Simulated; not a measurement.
Single-point calculation, with input and output: W9C

The run: single-point calculation of W9C (slab, 10 atoms in the cell). Method and program: DFT, PBEsol, plane waves, PAW, Ueff = 5 eV on W d, no spin polarisation.

The structure derives from an entry of the Crystallography Open Database. Figures and captions count atoms from 1; the log counts them from 0 in places.

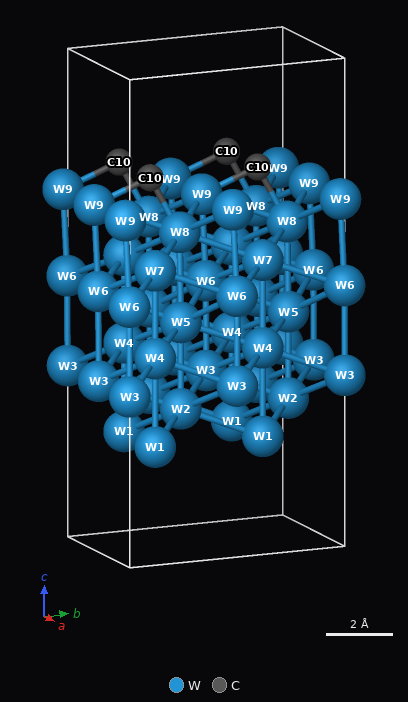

**Figure 1.** The structure as given in the input (ball-and-stick view of the 2 × 2 repeat of the cell, with the vacuum cut short, seen slightly off an axis; atoms are numbered from 1 in the order of the input). An atom can appear more than once, as a periodic image.

Input file
```yaml
crystal:
  lattice:
    - [4.4609390851, 0.0, 0.0]
    - [-2.2304695425, 3.8632865724, 0.0]
    - [0.0, 0.0, 26.2846830214]
  atoms:
    - { symbol: W, position: [0.6666666666, 0.3333333333, 0.3233822525] }
    - { symbol: W, position: [0.3333333333, 0.6666666667, 0.3580254466] }
    - { symbol: W, position: [0.0, 0.0, 0.3926686408] }
    - { symbol: W, position: [0.6666666666, 0.3333333333, 0.4273118349] }
    - { symbol: W, position: [0.333883222, 0.667766444, 0.4593562027] }
    - { symbol: W, position: [-0.001224187, -0.0024483741, 0.4980985983] }
    - { symbol: W, position: [0.6665772828, 0.3331545656, 0.5302277413] }
    - { symbol: W, position: [0.3290057582, 0.6580115164, 0.5651835189] }
    - { symbol: W, position: [-0.017923059, -0.0358461179, 0.599650426] }
    - { symbol: C, position: [0.2093251706, 0.4186503412, 0.6299912472] }
basis:
  ecutwfc: 420
kpoints:
  mp_grid: { grid: [9, 9, 1] }
hamiltonian:
  xc: pbesol
  hubbard: { sites: [{ species: W, l: d, u_eff: 5.0 }], double_counting: fll }
scf:
  occupations: { method: gaussian, width: 0.1 }
  n_extra_bands: 8
  lower_state_search: standard
output:
  forces: true
  eigenvalues: true
efield:
  axis: 3
  dipole_correction: true
  ramp_width: 0.04
```

Hardware: 2 threads of Arm Neoverse V1, 24 GiB of memory available, shared host.

Run as:
```bash
dft run input.yaml --threads 2 --pin off --max-ram 5120MiB --backend cpu --events-out ev --progress --plain --runs-dir out
```

Log
```
W: projections on atomic orbitals take those of the free atom [Kr 4d10 4f14] 5s2 5p6 5d4 6s2, of charge +0.00 (hamiltonian.pseudopotentials.projection_atoms); the dataset's partial waves leave at most 6.5e-5 of an orbital's norm unspanned inside its sphere
C: projections on atomic orbitals take those of the free atom [He] 2s2 2p2, of charge +0.00 (hamiltonian.pseudopotentials.projection_atoms); the dataset's partial waves leave at most 3.7e-9 of an orbital's norm unspanned inside its sphere
scf.n_extra_bands = 8 over 65 filled bands (N_el = 130.0): the run solves 73 bands
Engine: dft, aarch64-unknown-linux-gnu
Pseudopotentials: kind: paw
Pseudopotential: W, paw, valence charge 14, recommended cutoff 420 eV (normal), W.paw
Pseudopotential: C, paw, valence charge 4, recommended cutoff 420 eV (normal), C.paw
Functional definition: PBEsol
  exchange = pbesol_x
  correlation = pbesol_c
Crystal: 10 atoms, lattice volume = 452.987 Å³
Basis set: ecut = 420 eV, 8925 PW (Γ), exchange–correlation on 60×60×360 points (8 copies of the dense FFT grid, shifted against one another)
Bands: 73, of which v1, the nominal top of the filled ones, is band 65 counted from 1 (64 counted from 0)
Symmetry: 2 space group operations
Space group: Cm (ITA 8), of the structure as read, at distance tolerance 7.7e-5 Å
k-points: 25 of 81 (time reversal used)
Non-local potential: W, projectors of the file, l = 0: 3, l = 1: 2, l = 2: 2, l = 3: 1
Non-local potential: C, projectors of the file, l = 0: 2, l = 1: 2, l = 2: 1
PAW form: soft (Blöchl's): semilocal exchange-correlation on the pseudo side does not see the compensation charge
PAW frozen core: W, regenerated for the run's functional, and the local potential with it (the file was generated under x = pbe(κ = 0.804, μ = 0.2195149727645171), c = pbe(β = 0.06672455060314922))
PAW frozen core: C, regenerated for the run's functional, and the local potential with it (the file was generated under x = pbe(κ = 0.804, μ = 0.2195149727645171), c = pbe(β = 0.06672455060314922))
PAW one-centre angular grid: W, 590 points (default); XC on 64 Gauss nodes
PAW one-centre angular grid: C, 110 points (default); XC on 64 Gauss nodes
Initial density: superposition of atomic densities (neutral atoms: chi_scale 0, normalization atom)
Initial wavefunctions: pseudopotential atomic-orbital guess
Functional: x = pbesol(κ = 0.804, μ = 0.12345679012345678), c = pbesol(β = 0.046)
SCF iter   1: F=—  HF=-92494.059908 eV  |F-HF|=—  |Δ(HF+E_count)|=         —  Δρ=5.46e-2  dr2=5.17e1  ethr=3.10e-3  p=0.000 e·Å  D=3.81e-6 V/Å  ΔV_dip=-0.00 eV  dr2_dipole=7.87e0  V_vac-E_F(+/−)=6.82/6.82 eV  ⟨swp⟩=9.7  Hψ=9607  notcnv=0
efield: sawtooth ramp at fractional position 0.9567 (placed from the atoms, in the widest stretch of the axis that holds none; the zero of the levels goes with the place), width 0.0400; the density the first Hamiltonian is built on has a dipole p = 0.000 e·Å; the dipole correction subtracts the counter field D = 3.81e-6 V/Å, which shifts the + side's vacuum level by -0.00 eV against the − side's; the planar-averaged density in the ramp window peaks in size at 5.5e-6 e/Å³
preconditioner: auto → LDOS  [metal: Δε(μ)=0.018 eV  Ē_g=4.908 eV  σ=0.100 eV  W_gap=0.10  n_scr=96 (ndim 8)  ℏωp=13.3 eV  f_vac=0.579  D(μ)=7.76/eV (n_scr^D=44)  β→1.0]
SCF iter   2: F=—  HF=-92490.685707 eV  |F-HF|=—  |Δ(HF+E_count)|=    3.37e0  Δρ=2.02e-2  dr2=7.20e0  ethr=3.10e-3  p=-0.290 e·Å  D=-1.16e-1 V/Å  ΔV_dip=3.05 eV  dr2_dipole=2.29e0  V_vac-E_F(+/−)=6.02/2.97 eV  ⟨swp⟩=5.4  Hψ=5095  notcnv=0  defer=44
SCF iter   3: F=—  HF=-92491.389647 eV  |F-HF|=—  |Δ(HF+E_count)|=   7.04e-1  Δρ=1.53e-2  dr2=4.05e0  ethr=3.10e-3  p=-0.159 e·Å  D=-6.36e-2 V/Å  ΔV_dip=1.67 eV  dr2_dipole=8.14e-1  V_vac-E_F(+/−)=5.25/3.58 eV  ⟨swp⟩=3.7  Hψ=3011  notcnv=0  defer=42
SCF iter   4: F=—  HF=-92491.471840 eV  |F-HF|=—  |Δ(HF+E_count)|=   8.22e-2  Δρ=8.76e-3  dr2=8.23e-1  ethr=3.10e-3  p=-0.085 e·Å  D=-3.38e-2 V/Å  ΔV_dip=0.89 eV  dr2_dipole=1.84e-1  V_vac-E_F(+/−)=5.30/4.41 eV  ⟨swp⟩=4.3  Hψ=3710  notcnv=0  defer=41
SCF iter   5: F=—  HF=-92491.527443 eV  |F-HF|=—  |Δ(HF+E_count)|=   5.56e-2  Δρ=5.85e-3  dr2=2.94e-1  ethr=6.33e-4  p=-0.121 e·Å  D=-4.85e-2 V/Å  ΔV_dip=1.28 eV  dr2_dipole=7.81e-2  V_vac-E_F(+/−)=5.25/3.98 eV  ⟨swp⟩=3.5  Hψ=3233  notcnv=0  defer=42
SCF iter   6: F=—  HF=-92491.564648 eV  |F-HF|=—  |Δ(HF+E_count)|=   3.72e-2  Δρ=2.88e-3  dr2=3.67e-2  ethr=2.26e-4  p=-0.138 e·Å  D=-5.51e-2 V/Å  ΔV_dip=1.45 eV  dr2_dipole=9.90e-5  V_vac-E_F(+/−)=5.34/3.89 eV  ⟨swp⟩=2.2  Hψ=2807  notcnv=0  defer=42
SCF iter   7: F=—  HF=-92491.585087 eV  |F-HF|=—  |Δ(HF+E_count)|=   2.04e-2  Δρ=1.88e-3  dr2=3.03e-2  ethr=2.82e-5  p=-0.132 e·Å  D=-5.26e-2 V/Å  ΔV_dip=1.38 eV  dr2_dipole=3.92e-5  V_vac-E_F(+/−)=5.37/3.98 eV  ⟨swp⟩=3.2  Hψ=3382  notcnv=0  defer=42
SCF iter   8: F=—  HF=-92491.589171 eV  |F-HF|=—  |Δ(HF+E_count)|=   4.08e-3  Δρ=7.56e-4  dr2=5.05e-3  ethr=2.33e-5  p=-0.125 e·Å  D=-5.01e-2 V/Å  ΔV_dip=1.32 eV  dr2_dipole=1.89e-6  V_vac-E_F(+/−)=5.40/4.08 eV  ⟨swp⟩=2.4  Hψ=2571  notcnv=0  defer=42
SCF iter   9: F=—  HF=-92491.589514 eV  |F-HF|=—  |Δ(HF+E_count)|=   3.43e-4  Δρ=3.39e-4  dr2=7.01e-4  ethr=3.88e-6  p=-0.127 e·Å  D=-5.09e-2 V/Å  ΔV_dip=1.34 eV  dr2_dipole=8.05e-5  V_vac-E_F(+/−)=5.40/4.07 eV  ⟨swp⟩=2.2  Hψ=2644  notcnv=0  defer=42
SCF iter  10: F=—  HF=-92491.589775 eV  |F-HF|=—  |Δ(HF+E_count)|=   2.61e-4  Δρ=1.88e-4  dr2=2.89e-4  ethr=5.39e-7  p=-0.127 e·Å  D=-5.08e-2 V/Å  ΔV_dip=1.34 eV  dr2_dipole=1.33e-5  V_vac-E_F(+/−)=5.40/4.06 eV  ⟨swp⟩=3.0  Hψ=3072  notcnv=0  defer=42
SCF iter  11: F=—  HF=-92491.589859 eV  |F-HF|=—  |Δ(HF+E_count)|=   8.32e-5  Δρ=1.10e-4  dr2=9.42e-5  ethr=2.22e-7  p=-0.127 e·Å  D=-5.09e-2 V/Å  ΔV_dip=1.34 eV  dr2_dipole=1.12e-5  V_vac-E_F(+/−)=5.40/4.06 eV  ⟨swp⟩=2.2  Hψ=2592  notcnv=0  defer=42
SCF iter  12: F=—  HF=-92491.590359 eV  |F-HF|=—  |Δ(HF+E_count)|=   5.00e-4  Δρ=6.38e-5  dr2=2.63e-5  ethr=7.25e-8  p=-0.127 e·Å  D=-5.09e-2 V/Å  ΔV_dip=1.34 eV  dr2_dipole=1.36e-6  V_vac-E_F(+/−)=5.39/4.06 eV  ⟨swp⟩=3.3  Hψ=3287  notcnv=0  defer=41
SCF iter  13: F=—  HF=-92491.590373 eV  |F-HF|=—  |Δ(HF+E_count)|=   1.48e-5  Δρ=3.60e-5  dr2=1.03e-5  ethr=2.02e-8  p=-0.127 e·Å  D=-5.09e-2 V/Å  ΔV_dip=1.34 eV  dr2_dipole=1.14e-8  V_vac-E_F(+/−)=5.39/4.06 eV  ⟨swp⟩=2.8  Hψ=2748  notcnv=0  defer=41
SCF iter  14: F=—  HF=-92491.590378 eV  |F-HF|=—  |Δ(HF+E_count)|=   4.86e-6  Δρ=2.42e-5  dr2=3.52e-6  ethr=7.94e-9  p=-0.127 e·Å  D=-5.09e-2 V/Å  ΔV_dip=1.34 eV  dr2_dipole=2.12e-7  V_vac-E_F(+/−)=5.39/4.06 eV  ⟨swp⟩=2.9  Hψ=2835  notcnv=0  defer=40
SCF iter  15: F=—  HF=-92491.590380 eV  |F-HF|=—  |Δ(HF+E_count)|=   1.96e-6  Δρ=1.23e-5  dr2=7.50e-7  ethr=2.71e-9  p=-0.127 e·Å  D=-5.09e-2 V/Å  ΔV_dip=1.34 eV  dr2_dipole=1.47e-8  V_vac-E_F(+/−)=5.39/4.06 eV  ⟨swp⟩=3.1  Hψ=3089  notcnv=0  defer=40
SCF iter  16: F=—  HF=-92491.590381 eV  |F-HF|=—  |Δ(HF+E_count)|=   8.66e-7  Δρ=7.14e-6  dr2=5.89e-7  ethr=5.77e-10  p=-0.127 e·Å  D=-5.09e-2 V/Å  ΔV_dip=1.34 eV  dr2_dipole=6.91e-8  V_vac-E_F(+/−)=5.39/4.06 eV  ⟨swp⟩=3.1  Hψ=3210  notcnv=0  defer=40
SCF iter  17: F=—  HF=-92491.590381 eV  |F-HF|=—  |Δ(HF+E_count)|=   1.31e-7  Δρ=4.65e-6  dr2=1.07e-7  ethr=4.53e-10  p=-0.127 e·Å  D=-5.09e-2 V/Å  ΔV_dip=1.34 eV  dr2_dipole=1.11e-8  V_vac-E_F(+/−)=5.39/4.06 eV  ⟨swp⟩=2.1  Hψ=2527  notcnv=0  defer=40
SCF iter  18: F=-92491.590381 eV  HF=-92491.590381 eV  |F-HF|=1.15e-9  |Δ(HF+E_count)|=   1.10e-7  Δρ=2.12e-6  dr2=4.13e-8  ethr=7.69e-11  p=-0.127 e·Å  D=-5.09e-2 V/Å  ΔV_dip=1.34 eV  dr2_dipole=8.55e-9  V_vac-E_F(+/−)=5.39/4.06 eV  ⟨swp⟩=21.7  Hψ=9605  notcnv=0
SCF 1 converged in 18 iterations: F = -92491.590381 eV  dr2 = 4.13e-8
  greatest PAW one-centre occupation: 1.000 electrons in one spin orbital (limit 2), on the W atom at site 2 (counted from 0), in its partial waves of l = 0
```

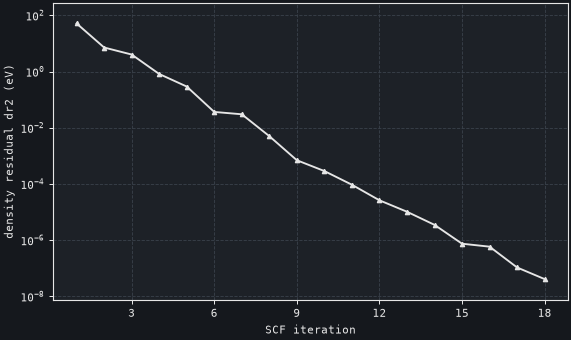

**Figure 2.** Convergence of the self-consistent field: density residual dr2 against the SCF iteration. The residual falls at every step.

```
SCF converged after 18 iterations
Free energy (F): -92491.590381 eV
Harris-Foulkes:  -92491.590381 eV  (|F-HF|=1.15e-9)
Internal energy: -92491.568645 eV  (E = F + TS)
E sigma→0 (E₀):  -92491.579513 eV
Entropy (-TS):   -0.021737 eV (-2.174 meV/atom)
Fermi energy:    4.067464 eV
Dipole field:    D = -0.050816 V/Å  (p = -0.127212 e·Å, saw-weighted, corrected)
Work function:   Φ+ = 5.3938 eV   Φ− = 4.0581 eV
Levels:          The Fermi level and band energies are counted from a zero that moves with the ramp; work functions are not
--- Per-component energies (eV) ---
  E_band       = -3041.146471
  E_kinetic    = 4126.974145
  E_local      = -183385.010445  (includes V_loc(G=0)·N_el)
  E_nonlocal   = 63.479333
  E_hartree    = 89753.041861
  E_xc         = -2423.228981
  E_vxc        = -2191.916303  (∫ρ·V_xc dr)
  E_hubbard    = 51.878837  (on-site DFT+U / exact-exchange correction)
  E_vhub       = -7.708267  (the Hubbard potential's part of the band-sum identity)
  E_paw        = -76020.666063  (= ΣΔE_a)
  E_vpaw       = -1151.333968  (= ΣTr[D̂ρ^β])
  E_aug_tail   = -0.000537  (compensation charges beyond the density's cutoff)
  E_efield     = 0.003232  (sawtooth field / dipole correction)
  E_vefield    = -1.722788  (∫n·V_field dr)
  E_ewald      = 75339.942742
  E_core_change = 2.017230  (= ΣΔE_core)
  E_smearing   = -0.021737  (= −TS)
  E_closure    = -0.000000  (closes the sum)
  Σ components = -92491.590381   (vs F -92491.590381, Δ=0.00e0)
--- Forces (eV/Å), atoms counted from 1 ---
  atom   1  W      0.00000000     0.02121552     2.19088015
  atom   2  W      0.00000000     0.00032662     0.24407125
  atom   3  W     -0.00000000    -0.01647106    -1.25725856
  atom   4  W      0.00000000     0.00281172    -1.57473073
  atom   5  W     -0.00000000    -0.03148903    -0.14426661
  atom   6  W      0.00000000     0.02079944    -0.20359167
  atom   7  W      0.00000000     0.16616791     0.25178026
  atom   8  W      0.00000000     0.03008538    -0.44507692
  atom   9  W     -0.00000000    -0.02570076     1.12926239
  atom  10  C     -0.00000000    -0.16775651    -0.19114804
  max |Σ_I F_I| component: 7.85e-5 eV/Å
--- Band table (eV; the first three rows and the last of 25) ---
  k-point 0: bands = ["-69.9795", "-69.8120", "-69.7397", "-69.7093", "-69.6328", "-69.5982", "-69.5437", "-69.5114", "-69.3638", "-34.5072", "-34.4268", "-34.4188", "-34.3612", "-34.3575", "-34.3332", "-34.3289", "-34.3151", "-34.2697", "-34.1821", "-34.1571", "-34.0371", "-33.9770", "-33.9448", "-33.9178", "-33.8925", "-33.8269", "-33.7834", "-33.7005", "-33.6066", "-33.5846", "-33.5516", "-33.4784", "-33.4379", "-33.3877", "-33.2930", "-33.2862", "-6.3702", "-4.5525", "-2.7099", "-0.7905", "-0.6256", "-0.6152", "-0.1783", "0.2814", "0.3907", "0.4708", "0.5525", "0.5892", "0.8131", "0.8144", "0.8895", "1.0971", "1.2038", "1.2231", "1.3839", "1.4386", "1.4818", "1.5450", "2.0894", "2.1982", "2.4464", "2.6194", "2.6290", "2.7756", "3.4303", "4.2630", "5.6732", "6.0996", "6.2297", "6.4133", "6.6566", "6.7295", "6.9478"]
  k-point 1: bands = ["-69.9789", "-69.8075", "-69.7377", "-69.7111", "-69.6362", "-69.5978", "-69.5429", "-69.5146", "-69.3654", "-34.5249", "-34.4714", "-34.4542", "-34.3955", "-34.3925", "-34.3553", "-34.2880", "-34.2729", "-34.2531", "-34.1437", "-34.1319", "-34.0436", "-33.9736", "-33.9323", "-33.9061", "-33.8728", "-33.8096", "-33.7751", "-33.6974", "-33.6128", "-33.5632", "-33.5485", "-33.5057", "-33.4438", "-33.3876", "-33.3136", "-33.2844", "-6.2917", "-4.3938", "-2.6463", "-0.9296", "-0.5848", "-0.5035", "-0.2674", "0.1115", "0.2169", "0.4273", "0.5068", "0.5250", "0.7005", "0.9115", "0.9399", "1.1021", "1.2119", "1.4760", "1.4866", "1.4932", "1.7285", "1.8127", "2.1451", "2.1840", "2.3608", "2.7025", "2.7829", "2.8967", "3.5166", "4.2631", "5.4308", "5.5657", "6.1324", "6.3897", "6.4565", "6.6067", "6.6387"]
  k-point 2: bands = ["-69.9774", "-69.7953", "-69.7328", "-69.7160", "-69.6456", "-69.5960", "-69.5408", "-69.5234", "-69.3695", "-34.5637", "-34.5577", "-34.4986", "-34.4348", "-34.4050", "-34.3950", "-34.3054", "-34.2523", "-34.1712", "-34.0808", "-34.0769", "-34.0168", "-33.9942", "-33.9029", "-33.8749", "-33.8518", "-33.7563", "-33.7526", "-33.6963", "-33.6100", "-33.5684", "-33.5425", "-33.5417", "-33.4614", "-33.3878", "-33.3493", "-33.2797", "-6.1064", "-3.9280", "-2.4451", "-1.1420", "-0.6849", "-0.3602", "-0.2380", "-0.1813", "-0.0216", "0.2640", "0.3528", "0.6810", "0.6986", "0.9292", "0.9550", "1.2671", "1.3005", "1.5692", "1.6185", "1.7541", "1.9736", "2.1461", "2.2080", "2.3359", "2.5412", "2.8516", "3.2137", "3.2248", "3.7986", "4.3537", "4.5889", "4.8179", "5.6556", "5.7256", "6.0476", "6.0797", "6.2598"]
  k-point 24: bands = ["-69.9754", "-69.7695", "-69.7305", "-69.7206", "-69.6660", "-69.5831", "-69.5450", "-69.5367", "-69.3769", "-34.6032", "-34.5594", "-34.5295", "-34.5209", "-34.4673", "-34.4322", "-34.3447", "-34.1685", "-34.1243", "-34.0926", "-34.0229", "-33.9689", "-33.9189", "-33.8858", "-33.8719", "-33.8226", "-33.7664", "-33.7337", "-33.6789", "-33.6584", "-33.5362", "-33.5258", "-33.5077", "-33.4521", "-33.4196", "-33.3706", "-33.2933", "-5.9878", "-2.7292", "-1.6191", "-1.2408", "-1.1166", "-0.9218", "-0.4492", "-0.2296", "-0.0754", "0.1573", "0.4061", "0.6149", "0.8569", "0.9570", "1.0297", "1.2213", "1.4747", "1.5536", "1.7173", "1.8750", "2.0932", "2.2691", "2.4970", "2.6818", "2.9252", "2.9473", "3.2244", "3.9716", "4.1205", "4.2543", "4.4302", "4.8126", "4.8684", "5.2514", "5.4888", "5.8745", "6.0524"]
Occupation matrices written to [file]
```

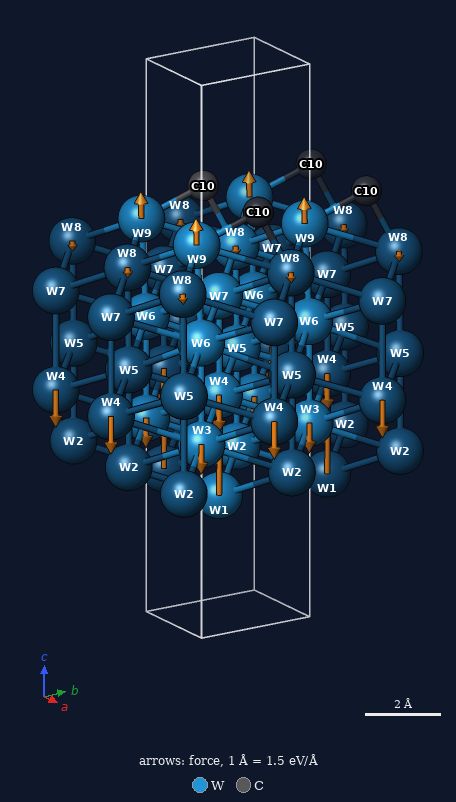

**Figure 3.** Forces on the atoms as orange arrows (ball-and-stick view of the cell of the calculation, with the vacuum cut short, seen slightly off an axis; neighbours outside the cell are drawn fainter; atoms are numbered from 1 in the order of the input); the smallest are left out. The largest act on W1 (2.19 eV/Å); W4 (1.57 eV/Å); W3 (1.26 eV/Å); W9 (1.13 eV/Å). The geometry is not a stationary point of this energy.

Results in brief

```tsv
quantity	value
outcome	converged
electrons treated	130
free energy	−92491.5904 eV
Fermi energy	4.067 eV
gap on the k-point mesh	none (metallic)
largest force (length of the vector)	2.191 eV/Å
wall time	1.7 min (CPU time 3.3 min)
peak memory	1.4 GiB
```

Notes

Settings chosen away from the usual ones: hamiltonian.hubbard set to {"sites": [{"species": "W", "l": "d", "u_eff": 5.0}], "double_counting": "fll"}; scf.n_extra_bands set to 8; scf.lower_state_search set to standard. Spin–orbit coupling is left out, which matters for W.
